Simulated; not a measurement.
# C₂H₆BN: reading failed and doubtful runs

Aim: try 3 inputs for C₂H₆BN as typed, read how each ends, and find what has to change.

Method: the settings change from run to run; program: unnamed code, Gaussian basis.

## (1) The geometry

The structure was relaxed beforehand with PBE0-D4 in a triple-zeta def2 set.

SMILES `BN=CC`, 10 atoms, charge 0, spin multiplicity 1.

Atoms are counted from 1 here; the program's logs count them from 0.

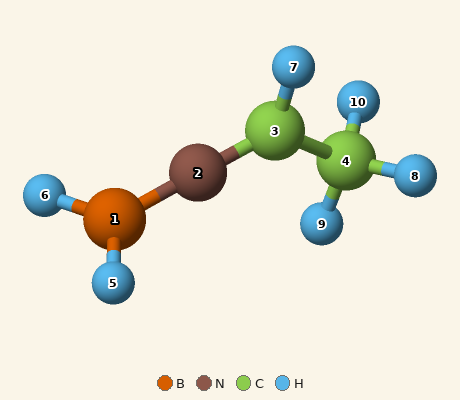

The structure; boron orange, nitrogen brown, carbon green, hydrogen blue; atoms are numbered from 1 in the order of the file.

## (2) Try 1

Input file in.yaml:

```yaml
crystal:
  periodic: [false, false, false]
  atoms:
    - {symbol: B, position_ang: [-0.595330, 1.668645, -1.099719]}
    - {symbol: N, position_ang: [-0.442329, 0.438635, -0.560171]}
    - {symbol: C, position_ang: [-0.288296, -0.686005, -0.054272]}
    - {symbol: Xx, position_ang: [0.726166, -1.012907, 0.991358]}
    - {symbol: H, position_ang: [0.032594, 1.953063, -2.079664]}
    - {symbol: H, position_ang: [-1.355431, 2.437169, -0.582940]}
    - {symbol: H, position_ang: [-0.930534, -1.512702, -0.383032]}
    - {symbol: H, position_ang: [1.395193, -1.799872, 0.630212]}
    - {symbol: H, position_ang: [1.310714, -0.133024, 1.256340]}
    - {symbol: H, position_ang: [0.230451, -1.404204, 1.884888]}
basis:
  gaussian: {orbitals: def2-SVP, point_charges: [{charge: 0.50, position_ang: [5.689, -0.376, 0.990]}]}
magnetization: {spin_polarized: true, initial_magnetization: 2}
hamiltonian: {xc: {name: B97M-V}}
scf: {lower_state_search: light}
output: {forces: true}
```

Command:

```bash
dft run in.yaml --threads 2 --pin off --events-out ev --progress --plain --max-ram 4352MiB
```

The log of the run:

```text
Error: YAML parse error: error: line 7 column 16: `Xx` is not an element symbol (H … Og, case-exact)
 --> <input>:7:16
  |
5 |     - {symbol: N, position_ang: [-0.442329, 0.438635, -0.560171]}
6 |     - {symbol: C, position_ang: [-0.288296, -0.686005, -0.054272]}
7 |     - {symbol: Xx, position_ang: [0.726166, -1.012907, 0.991358]}
  |                ^ `Xx` is not an element symbol (H … Og, case-exact)
8 |     - {symbol: H, position_ang: [0.032594, 1.953063, -2.079664]}
9 |     - {symbol: H, position_ang: [-1.355431, 2.437169, -0.582940]}
  |
```

It took 0.05 s on 2 threads of Arm Neoverse V2, shared host.

What is wrong: Refused before any calculation. An element symbol is wrong. It also asks for charge 0 and multiplicity 3, another species or state than the molecule above. Fix: correct the symbol, and remove the point charge, and set charge and spin to those of the species named.

## (3) Try 2

Input file in.yaml:

```yaml
crystal:
  periodic: [false, false, false]
  atoms:
    - {symbol: B, position_ang: [-0.595330, 1.668645, -1.099719]}
    - {symbol: N, position_ang: [-0.442329, 0.438635, -0.560171]}
    - {symbol: C, position_ang: [1.026166, -1.012907, 0.991358]}
    - {symbol: C, position_ang: [0.726166, -1.012907, 0.991358]}
    - {symbol: H, position_ang: [0.032594, 1.953063, -2.079664]}
    - {symbol: H, position_ang: [-1.355431, 2.437169, -0.582940]}
    - {symbol: H, position_ang: [-0.930534, -1.512702, -0.383032]}
    - {symbol: H, position_ang: [1.395193, -1.799872, 0.630212]}
    - {symbol: H, position_ang: [1.310714, -0.133024, 1.256340]}
    - {symbol: H, position_ang: [0.230451, -1.404204, 1.884888]}
basis:
  gaussian: {orbitals: "6-31++G**", final_grid: {core_spheres: 20, valence_spheres: 16, degree: 47}}
hamiltonian: {xc: {name: B3LYP5}}
accuracy: high
scf: {lower_state_search: full}
```

Launched as before.

The log of the run, cut to the lines that bear on the results:

```text
Functional definition: B3LYP5
  name "B3LYP5"
  cite "Stephens, Devlin, Chabalowski & Frisch, J. Phys. Chem. 98, 11623 (1994) doi:10.1021/j100096a001"
  cite "Becke, Phys. Rev. A 38, 3098 (1988) doi:10.1103/PhysRevA.38.3098"
  cite "Lee, Yang & Parr, Phys. Rev. B 37, 785 (1988) doi:10.1103/PhysRevB.37.785"
  cite "Vosko, Wilk & Nusair, Can. J. Phys. 58, 1200 (1980) doi:10.1139/p80-159"
[...]
2334 factors; integrals over basis functions are off by at most 3.3e-9 eV
[...]
mean field -3866.31973006 eV, -142.0846293939 hartree, gradient 2.1e-8 eV, S^2 0.000000; 8 other end points of the search recorded, 1 dependent functions left out
reference -3866.31976919 eV, -142.0846308320 hartree; 15, 15 occupied and 96, 96 virtual orbitals, 2334 factors
Total energy: -3866.31976919 eV, -142.0846308320 hartree
```

Run time: 38 s. Hardware: 2 threads of Arm Neoverse V2, shared host.

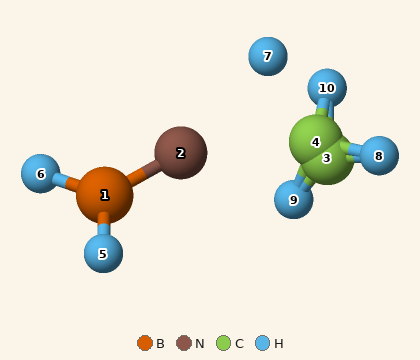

The geometry of this input.

**Diagnosis.** The run converged, but a converged run isn't a right one. One atom was put on top of another. The shortest distance is 0.30 Å (C3–C4), against 1.09 Å in the relaxed molecule. Its energy is no property of the relaxed molecule. To mend it, restore the atom's position.

## (4) Try 3

Input file in.yaml:

```yaml
crystal:
  periodic: [false, false, false]
  atoms:
    - {symbol: B, position_ang: [-0.595330, 1.668645, -1.099719]}
    - {symbol: N, position_ang: [-0.442329, 0.438635, -0.560171]}
    - {symbol: C, position_ang: [-0.288296, -0.686005, -0.054272]}
    - {symbol: C, position_ang: [0.726166, -1.012907, 0.991358]}
    - {symbol: H, position_ang: [0.032594, 1.953063, -2.079664]}
    - {symbol: H, position_ang: [-1.355431, 2.437169, -0.582940]}
    - {symbol: H, position_ang: [-0.930534, -1.512702, -0.383032]}
    - {symbol: H, position_ang: [1.395193, -1.799872, 0.630212]}
    - {symbol: H, position_ang: [1.310714, -0.133024, 1.256340]}
    - {symbol: H, position_ang: [0.230451, -1.404204, 1.884888]}
basis:
  gaussian: {orbitals: def2-TZVPD}
magnetization: {spin_polarized: true, initial_magnetization: 1}
hamiltonian: {xc: {name: rPW86-PBE}}
output: {forces: true}
```

Launched as before.

The log of the run:

```text
Error: a molecule whose nuclei and cores have a total charge of 30 cannot have a net charge of 0 together with 1 unpaired electrons
```

Run time: 0.05 s. Hardware: 2 threads of Arm Neoverse V2, shared host.

**Diagnosis.** Refused before any calculation. The number of unpaired electrons doesn't fit the electron count. Cure: make charge and initial_magnetization agree: an even electron count takes an even number of unpaired electrons.

## (5) Summary

| try | level | ended | cause | time |
| --- | --- | --- | --- | --- |
| 1 | B97M-V/def2-SVP | refused | an element symbol is wrong | 0.05 s |
| 2 | B3LYP5/6-31++G** | converged | one atom was put on top of another | 38 s |
| 3 | rPW86-PBE/def2-TZVPD | refused | the number of unpaired electrons doesn't fit the electron count | 0.05 s |

In words: 2 refused, 1 converged. A refusal costs next to no computing time. The dangerous case is the input that converges on a wrong geometry, charge, spin, basis or grid: often only a look at the input shows it.
